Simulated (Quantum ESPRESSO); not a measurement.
# TaN (Fm-3m) in Quantum ESPRESSO: a series of runs

One crystal, TaN, is run at these levels: PBE; tasks: phonons.

Program: Quantum ESPRESSO 7.5. These are calculated values, not measurements. Logs are shortened: lines on timing, memory, paths and dates and some standing lists are left out, and cuts for length are marked.

### 1 The structure

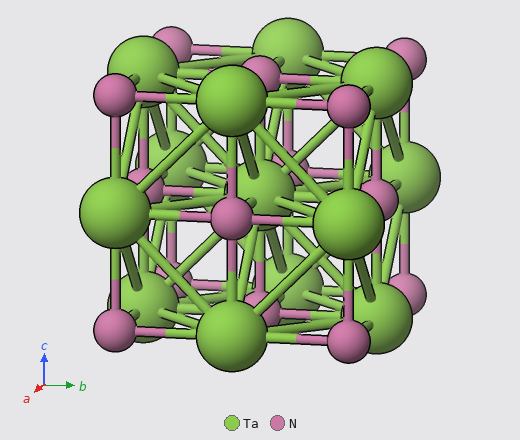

The structure, seen slightly off an axis (tantalum green, nitrogen pink).

### 2 Phonons, PBE

pw.in

```
&CONTROL
  calculation = 'scf'
  prefix = 'pwscf'
  outdir = './tmp'
  pseudo_dir = './pseudo'
  tprnfor = .true.
  tstress = .true.
  disk_io = 'low'
/
&SYSTEM
  ibrav = 0
  A = 3.08157321
  nat = 2
  ntyp = 2
  ecutwfc = 84
  nbnd = 15
  occupations = 'smearing'
  smearing = 'mv'
  degauss = 0.01469973
/
&ELECTRONS
  conv_thr = 4d-10
  electron_maxstep = 120
  mixing_beta = 0.5
/
ATOMIC_SPECIES
Ta   180.9479 Ta.upf
N     14.0070 N.upf
CELL_PARAMETERS alat
   0.0000000000    0.7071067800    0.7071067800
   0.7071067800    0.0000000000    0.7071067800
   0.7071067800    0.7071067800    0.0000000000
ATOMIC_POSITIONS alat
Ta     0.7071067800    0.7071067800    0.7071067800
N      0.0000000000    0.0000000000    0.0000000000
K_POINTS automatic
8 8 8 0 0 0
```

relax.in

```
&CONTROL
  calculation = 'vc-relax'
  prefix = 'pwscf'
  outdir = './tmp'
  pseudo_dir = './pseudo'
  tprnfor = .true.
  tstress = .true.
  disk_io = 'low'
  nstep = 40
  forc_conv_thr = 0.0001
  etot_conv_thr = 1d-06
/
&SYSTEM
  ibrav = 0
  A = 3.08157321
  nat = 2
  ntyp = 2
  ecutwfc = 84
  nbnd = 15
  occupations = 'smearing'
  smearing = 'mv'
  degauss = 0.01469973
/
&ELECTRONS
  conv_thr = 4d-10
  electron_maxstep = 120
  mixing_beta = 0.5
/
&IONS
  ion_dynamics = 'bfgs'
/
&CELL
  cell_dynamics = 'bfgs'
  press = 0
  press_conv_thr = 0.2
/
ATOMIC_SPECIES
Ta   180.9479 Ta.upf
N     14.0070 N.upf
CELL_PARAMETERS alat
   0.0000000000    0.7071067800    0.7071067800
   0.7071067800    0.0000000000    0.7071067800
   0.7071067800    0.7071067800    0.0000000000
ATOMIC_POSITIONS alat
Ta     0.7071067800    0.7071067800    0.7071067800
N      0.0000000000    0.0000000000    0.0000000000
K_POINTS automatic
8 8 8 0 0 0
```

scf2.in

```
&CONTROL
  calculation = 'scf'
  prefix = 'pwscf'
  outdir = './tmp'
  pseudo_dir = './pseudo'
  tprnfor = .true.
  tstress = .true.
  disk_io = 'low'
/
&SYSTEM
  ibrav = 0
  A = 3.12292183
  nat = 2
  ntyp = 2
  ecutwfc = 84
  nbnd = 15
  occupations = 'smearing'
  smearing = 'mv'
  degauss = 0.01469973
/
&ELECTRONS
  conv_thr = 1d-13
  electron_maxstep = 120
  mixing_beta = 0.5
  startingpot = 'file'
  startingwfc = 'file'
/
ATOMIC_SPECIES
Ta   180.9479 Ta.upf
N     14.0070 N.upf
CELL_PARAMETERS alat
   0.0000000000    0.7071067817    0.7071067817
   0.7071067817    0.0000000000    0.7071067817
   0.7071067817    0.7071067817    0.0000000000
ATOMIC_POSITIONS alat
Ta     0.7071067817    0.7071067817    0.7071067817
N      0.0000000000    0.0000000000    0.0000000000
K_POINTS automatic
8 8 8 0 0 0
```

ph.in

```
phonons of TaN
&INPUTPH
  prefix = 'pwscf'
  outdir = './tmp'
  tr2_ph = 1d-18
  fildyn = 'dyn'
  niter_ph = 90
  alpha_mix(1) = 0.4
/
0.3535533906 0.3535533906 0.3535533906
```

Potentials or basis: PseudoDojo 0.4.1 SR PBE standard.

Run with:

```
> OMP_NUM_THREADS=1 pw.x -in pw.in > pw.out
> OMP_NUM_THREADS=1 pw.x -in relax.in > relax.out
> OMP_NUM_THREADS=1 pw.x -in scf2.in > scf2.out
> OMP_NUM_THREADS=1 ph.x -in ph.in > ph.out
```

pw.out:

```text
This program is part of the open-source Quantum ESPRESSO suite
     for quantum simulation of materials; please cite
[... 9 lines left out ...]
     --------------------
     sticks:   dense  smooth     PW     G-vecs:    dense   smooth      PW
     Sum         769     769    241                14361    14361    2445

     Using Slab Decomposition

     bravais-lattice index     =            0
     lattice parameter (alat)  =       5.8233  a.u.
     unit-cell volume          =     139.6365 (a.u.)^3
     number of atoms/cell      =            2
     number of atomic types    =            2
     number of electrons       =        18.00
     number of Kohn-Sham states=           15
     kinetic-energy cutoff     =      84.0000  Ry
     charge density cutoff     =     336.0000  Ry
     scf convergence threshold =      4.0E-10
     mixing beta               =       0.5000
     number of iterations used =            8  plain     mixing
     Exchange-correlation= PBE
                           (   1   4   3   4   0   0   0)

     celldm(1)=   5.823329  celldm(2)=   0.000000  celldm(3)=   0.000000
     celldm(4)=   0.000000  celldm(5)=   0.000000  celldm(6)=   0.000000

     crystal axes: (cart. coord. in units of alat)
               a(1) = (   0.000000   0.707107   0.707107 )
               a(2) = (   0.707107   0.000000   0.707107 )
               a(3) = (   0.707107   0.707107   0.000000 )

     reciprocal axes: (cart. coord. in units 2 pi/alat)
               b(1) = ( -0.707107  0.707107  0.707107 )
               b(2) = (  0.707107 -0.707107  0.707107 )
               b(3) = (  0.707107  0.707107 -0.707107 )

     PseudoPot. # 1 for Ta read from file:
     Ta.upf
     Pseudo is Norm-conserving + core correction, Zval = 13.0
     Generated using ONCVPSP code by D. R. Hamann
     Using radial grid of 1450 points,  8 beta functions with:
                l(1) =   0
                l(2) =   0
                l(3) =   1
                l(4) =   1
                l(5) =   2
                l(6) =   2
                l(7) =   3
                l(8) =   3

     PseudoPot. # 2 for N  read from file:
     N.upf
     Pseudo is Norm-conserving + core correction, Zval =  5.0
     Generated using ONCVPSP code by D. R. Hamann
     Using radial grid of 1058 points,  4 beta functions with:
                l(1) =   0
                l(2) =   0
                l(3) =   1
                l(4) =   1

     atomic species   valence    mass     pseudopotential
     Ta               13.00   180.94790     Ta( 1.00)
     N                 5.00    14.00700     N ( 1.00)

     48 Sym. Ops., with inversion, found

   Cartesian axes

     site n.     atom                  positions (alat units)
         1        Ta     tau(   1) = (   0.7071068   0.7071068   0.7071068  )
         2        N      tau(   2) = (   0.0000000   0.0000000   0.0000000  )

     number of k points=    29  Marzari-Vanderbilt smearing, width (Ry)=  0.0147
                       cart. coord. in units 2pi/alat
        k(    1) = (   0.0000000   0.0000000   0.0000000), wk =   0.0039062
        k(    2) = (   0.0883883   0.0883883  -0.0883883), wk =   0.0312500
        k(    3) = (   0.1767767   0.1767767  -0.1767767), wk =   0.0312500
        k(    4) = (   0.2651650   0.2651650  -0.2651650), wk =   0.0312500
        k(    5) = (  -0.3535534  -0.3535534   0.3535534), wk =   0.0156250
        k(    6) = (   0.1767767   0.0000000   0.0000000), wk =   0.0234375
[... 21 lines left out ...]
        k(   28) = (  -0.7071068   0.1767767  -0.0000000), wk =   0.0468750
        k(   29) = (  -0.7071068   0.3535534   0.0000000), wk =   0.0234375

     Dense  grid:    14361 G-vectors     FFT dimensions: (  36,  36,  36)

     Initial potential from superposition of free atoms

     starting charge      17.9991, renormalised to      18.0000
     Starting wfcs are   14 randomized atomic wfcs +    1 random wfcs

     Self-consistent Calculation

     iteration #  1     ecut=    84.00 Ry     beta= 0.50
     Davidson diagonalization with overlap
     ethr =  1.00E-02,  avg # of iterations =  4.3

     total energy              =    -150.89174467 Ry
     estimated scf accuracy    <       0.48420149 Ry

     iteration #  2     ecut=    84.00 Ry     beta= 0.50
     Davidson diagonalization with overlap
     ethr =  2.69E-03,  avg # of iterations =  2.0

     total energy              =    -151.03492792 Ry
     estimated scf accuracy    <       0.21443033 Ry

     iteration #  3     ecut=    84.00 Ry     beta= 0.50
     Davidson diagonalization with overlap
     ethr =  1.19E-03,  avg # of iterations =  1.3

     total energy              =    -151.07495497 Ry
     estimated scf accuracy    <       0.00242201 Ry

     iteration #  4     ecut=    84.00 Ry     beta= 0.50
     Davidson diagonalization with overlap
     ethr =  1.35E-05,  avg # of iterations =  2.0

     total energy              =    -151.07531891 Ry
     estimated scf accuracy    <       0.00180659 Ry

     iteration #  5     ecut=    84.00 Ry     beta= 0.50
     Davidson diagonalization with overlap
     ethr =  1.00E-05,  avg # of iterations =  1.4
[... 22 lines left out ...]
     total energy              =    -151.07535523 Ry
     estimated scf accuracy    <       0.00000016 Ry

     iteration #  9     ecut=    84.00 Ry     beta= 0.50
     Davidson diagonalization with overlap
     ethr =  8.81E-10,  avg # of iterations =  2.1

     total energy              =    -151.07535528 Ry
     estimated scf accuracy    <          4.8E-09 Ry

     iteration # 10     ecut=    84.00 Ry     beta= 0.50
     Davidson diagonalization with overlap
     ethr =  2.66E-11,  avg # of iterations =  2.0

     total energy              =    -151.07535528 Ry
     estimated scf accuracy    <          5.5E-09 Ry

     iteration # 11     ecut=    84.00 Ry     beta= 0.50
     Davidson diagonalization with overlap
     ethr =  2.66E-11,  avg # of iterations =  2.0

     End of self-consistent calculation

          k = 0.0000 0.0000 0.0000 (  1837 PWs)   bands (ev):

   -47.3008 -13.5039 -13.5039 -13.5039   3.1357  18.2596  18.2596  18.2596
    20.0380  20.0380  20.0380  22.3044  22.3044  23.9347  31.3574

          k = 0.0884 0.0884-0.0884 (  1829 PWs)   bands (ev):

   -47.2915 -13.6527 -13.5171 -13.5171   3.5223  16.7042  17.1946  17.1946
    20.5787  20.5787  20.6115  23.6802  23.6802  24.9579  32.5042

          k = 0.1768 0.1768-0.1768 (  1829 PWs)   bands (ev):

   -47.2689 -13.9959 -13.5489 -13.5489   4.5190  14.3777  15.7345  15.7345
    21.4094  21.8086  21.8086  26.2576  26.2576  26.7652  34.5913

          k = 0.2652 0.2652-0.2652 (  1838 PWs)   bands (ev):

   -47.2462 -14.3195 -13.5803 -13.5803   5.6956  12.4427  14.7520  14.7520
    22.8099  23.3613  23.3613  27.2435  28.7463  28.7463  34.2497

          k =-0.3536-0.3536 0.3536 (  1802 PWs)   bands (ev):

   -47.2368 -14.4484 -13.5932 -13.5932   6.3036  11.5988  14.4127  14.4127
    24.1979  24.1979  24.2694  26.0724  30.0139  30.0139  34.2381

          k = 0.1768 0.0000 0.0000 (  1828 PWs)   bands (ev):

   -47.2884 -13.6430 -13.5503 -13.5503   3.6182  15.8330  17.5818  17.5818
    19.3125  21.5223  21.5223  22.5691  23.6484  26.2003  32.8749

          k = 0.2652 0.0884-0.0884 (  1822 PWs)   bands (ev):

   -47.2702 -13.8953 -13.5960 -13.5773   4.3094  14.3858  16.3109  16.6718
    19.5816  22.5280  22.5686  24.2115  25.0803  28.2994  34.8210

          k = 0.3536 0.1768-0.1768 (  1824 PWs)   bands (ev):

   -47.2476 -14.2054 -13.6275 -13.6242   5.2654  13.0724  15.0375  15.5134
    20.7020  23.8472  23.8549  26.6999  26.8654  29.6834  34.2520

          k =-0.2652-0.4419 0.4419 (  1811 PWs)   bands (ev):

   -47.2337 -14.3845 -13.6759 -13.6266   5.9704  12.1590  14.6121  14.7582
    22.4175  24.3855  24.3960  27.2982  29.0822  30.0734  33.2176

          k =-0.1768-0.3536 0.3536 (  1811 PWs)   bands (ev):

   -47.2368 -14.3435 -13.6994 -13.5940   5.8685  12.2713  14.5900  14.9132
    22.9070  23.3701  24.1738  27.1211  28.8674  30.0006  33.6897

          k =-0.0884-0.2652 0.2652 (  1831 PWs)   bands (ev):

   -47.2551 -14.1088 -13.6749 -13.5484   5.0312  13.4583  15.0392  15.7253
    21.7633  21.8315  23.7977  25.1305  28.0616  28.5447  34.8927

          k = 0.0000-0.1768 0.1768 (  1839 PWs)   bands (ev):

   -47.2777 -13.8200 -13.6008 -13.5164   4.0789  15.1801  16.0227  16.7491
    20.7443  21.1238  22.1777  23.4023  26.0690  26.5479  34.0595

          k = 0.3536 0.0000 0.0000 (  1828 PWs)   bands (ev):

   -47.2583 -13.9450 -13.6615 -13.6615   4.4517  13.9042  17.1823  17.1823
    17.9680  23.2657  23.9040  23.9040  24.7835  29.9858  36.4480

          k = 0.4419 0.0884-0.0884 (  1811 PWs)   bands (ev):

   -47.2401 -14.1325 -13.7309 -13.7069   4.8197  13.7507  15.9831  16.6233
    18.6558  24.3930  24.8325  25.1399  26.1122  30.7662  34.1087

          k =-0.1768-0.5303 0.5303 (  1809 PWs)   bands (ev):

   -47.2263 -14.2551 -13.8405 -13.7063   5.2579  13.5713  15.0908  15.6924
    20.0828  24.8386  24.9322  27.1714  27.6292  30.7131  32.1584

          k =-0.0884-0.4419 0.4419 (  1814 PWs)   bands (ev):

   -47.2249 -14.2432 -13.9283 -13.6602   5.5756  13.0150  15.0145  15.1277
    22.1124  23.7874  23.9425  26.8253  29.4009  31.3666  32.7439

          k = 0.0000-0.3536 0.3536 (  1812 PWs)   bands (ev):

   -47.2369 -14.1787 -13.8656 -13.5948   5.5101  12.8766  14.7846  15.4235
    22.6407  22.8303  23.9960  25.3225  29.6685  29.9906  33.7863

          k = 0.5303-0.0000 0.0000 (  1796 PWs)   bands (ev):

   -47.2282 -14.2065 -13.7715 -13.7715   4.5552  14.4742  16.9355  17.3119
    17.3119  24.0685  25.5538  25.5538  26.2423  30.6815  32.7646

          k =-0.0884-0.6187 0.6187 (  1800 PWs)   bands (ev):

   -47.2188 -14.2546 -13.8621 -13.7847   4.6268  15.0357  15.8073  16.8589
    18.3112  25.2617  25.5279  25.6346  27.2177  29.9214  31.8555

          k = 0.0000-0.5303 0.5303 (  1822 PWs)   bands (ev):

   -47.2175 -14.1690 -14.0318 -13.7390   5.0352  14.3469  15.2965  15.8715
    19.8994  24.7537  24.8791  27.0376  27.4431  30.9261  32.7354

          k =-0.7071 0.0000 0.0000 (  1772 PWs)   bands (ev):

   -47.2157 -14.3045 -13.8168 -13.8168   4.3815  15.4871  16.5643  17.4715
    17.4715  24.4431  25.9205  25.9205  27.0308  29.3616  31.2243

          k = 0.3536 0.1768 0.0000 (  1816 PWs)   bands (ev):

   -47.2520 -14.0593 -13.7218 -13.5996   4.8669  13.5848  15.6707  16.0687
    19.9217  23.5148  23.9337  24.4838  26.7337  29.8717  35.4114

          k =-0.2652-0.4419 0.6187 (  1815 PWs)   bands (ev):

   -47.2338 -14.2289 -13.8104 -13.6464   5.4259  13.0708  14.9677  15.4359
    21.0099  24.2137  24.4272  26.0259  28.5179  30.6110  33.1944

          k =-0.1768-0.3536 0.5303 (  1808 PWs)   bands (ev):

   -47.2262 -14.3018 -13.8337 -13.6747   5.6581  12.8491  14.9516  14.9977
    22.4142  22.8812  24.9334  27.5811  28.8001  30.7899  32.7703

          k =-0.1768-0.5303 0.7071 (  1807 PWs)   bands (ev):

   -47.2263 -14.2024 -13.8413 -13.7500   4.9146  14.1798  15.7881  15.8887
    19.3434  24.7401  25.3243  25.4260  27.5587  30.7730  32.5462

          k =-0.0884-0.4419 0.6187 (  1811 PWs)   bands (ev):

   -47.2187 -14.1816 -13.9712 -13.7707   5.1355  14.1812  15.2361  15.5468
    20.6472  23.5437  25.5917  26.6637  27.6423  31.5798  32.8215

          k = 0.0000-0.3536 0.5303 (  1807 PWs)   bands (ev):

   -47.2218 -14.1568 -14.0070 -13.7165   5.3646  13.5467  15.1659  15.2875
    22.1702  22.4925  25.1170  26.2185  28.6931  32.4921  32.8424

          k =-0.7071 0.1768-0.0000 (  1798 PWs)   bands (ev):

   -47.2157 -14.2351 -13.8903 -13.8314   4.7165  15.3781  15.7055  15.8501
    19.2251  24.6948  25.6159  25.9275  27.3708  30.2648  32.1433

          k =-0.7071 0.3536 0.0000 (  1800 PWs)   bands (ev):

   -47.2156 -14.0648 -14.0648 -13.8460   5.0971  14.5605  15.3014  15.3014
    21.9964  21.9964  25.9344  26.5150  26.9618  32.4650  34.3713

     the Fermi energy is    22.2664 ev

!    total energy              =    -151.07535528 Ry
     estimated scf accuracy    <          1.1E-10 Ry
     smearing contrib. (-TS)   =      -0.00013236 Ry
     internal energy E=F+TS    =    -151.07522292 Ry

     The total energy is F=E-TS. E is the sum of the following terms:
     one-electron contribution =      -4.63611311 Ry
     hartree contribution      =      14.70453431 Ry
     xc contribution           =     -35.93726852 Ry
     ewald contribution        =    -125.20637561 Ry

     convergence has been achieved in  11 iterations

     Forces acting on atoms (cartesian axes, Ry/au):

     atom    1 type  1   force =    -0.00000000    0.00000000    0.00000000
     atom    2 type  2   force =     0.00000000   -0.00000000   -0.00000000

     Total force =     0.000000     Total SCF correction =     0.000000

     Computing stress (Cartesian axis) and pressure

          total   stress  (Ry/bohr**3)                   (kbar)     P=      143.49
   0.00097545   0.00000000   0.00000000          143.49        0.00        0.00
   0.00000000   0.00097545   0.00000000            0.00      143.49        0.00
   0.00000000   0.00000000   0.00097545            0.00        0.00      143.49

=------------------------------------------------------------------------------=
   JOB DONE.
=------------------------------------------------------------------------------=
```

Run time: 4.3 min. Hardware: 1 thread of Intel Xeon 6975P-C (Granite Rapids), shared host; peak memory 0.09 GiB.

Results:

* Free energy: -2055.5215 eV
* Relaxed volume: 10.77 Å³/atom
* Relaxed cell: a = 3.123 Å, b = 3.123 Å, c = 3.123 Å, α = 60.00°, β = 60.00°, γ = 60.00°
* Space group after relaxing (to 0.05 Å): Fm-3m (No. 225)
* Pressure after relaxing: 0.0 GPa
* Band gap on the k mesh: none (metal or under the smearing width)
* Highest phonon frequency at the q point run: 530 cm⁻¹
* Most unstable mode: 81i cm⁻¹

Step by step:
```csv
step,energy change (eV),largest force (eV/Å),pressure (GPa),volume (Å³)
1,0.0000,0.0000,14.35,20.69
2,-0.0140,0.0000,-9.89,22.24
3,-0.0364,0.0000,-0.71,21.58
4,-0.0365,0.0000,0.04,21.53
5,-0.0365,0.0000,0.00,21.54
```

Final structure:
```cif
data_structure
_symmetry_space_group_name_H-M 'P 1'
_symmetry_Int_Tables_number 1
_cell_length_a 3.1229
_cell_length_b 3.1229
_cell_length_c 3.1229
_cell_angle_alpha 60.000
_cell_angle_beta 60.000
_cell_angle_gamma 60.000
_cell_volume 21.54
loop_
_atom_site_label
_atom_site_type_symbol
_atom_site_fract_x
_atom_site_fract_y
_atom_site_fract_z
_atom_site_occupancy
Ta1 Ta 0.50000 0.50000 0.50000 1
N1 N 0.00000 0.00000 0.00000 1
```

Levels at points of the mesh, in eV from the Fermi level:
| k point | band 6 | band 7 | band 8 | band 9 | band 10 | band 11 | band 12 | band 13 |
| --- | --- | --- | --- | --- | --- | --- | --- | --- |
| (0.00, 0.00, 0.00) | -3.89 | -3.89 | -3.89 | -2.11 | -2.11 | -2.11 | 0.03 | 0.03 |
| (0.00, 0.00, -0.50) | -10.33 | -7.56 | -7.56 | 1.81 | 1.81 | 1.88 | 3.68 | 7.33 |
| (0.00, -0.50, -0.50) | -6.69 | -5.42 | -4.70 | -4.70 | 2.05 | 3.43 | 3.43 | 4.34 |

Phonon frequencies in cm⁻¹ (negative: imaginary):
```csv
q point,frequencies
"(0.500, 0.500, 0.500)",-81 66 66 440 530 530
```

Phonon modes at q = (0.500, 0.500, 0.500) in reciprocal lattice units:
```
mode  symmetry  cm⁻¹
   1      A_1g   -81
   2       E_g    66
   3       E_g    66
   4      A_2u   440
   5       E_u   530
   6       E_u   530
```

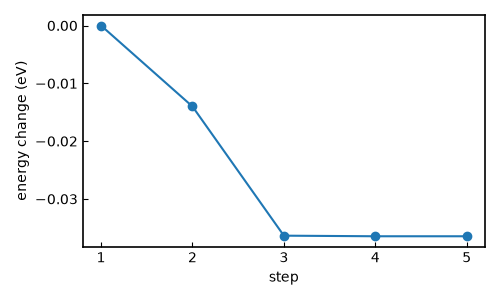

Energy along the run.

Caveat: the mesh is thin for the phonons of a metal; some modes are imaginary.

(Part 1 of 2 ends here.)
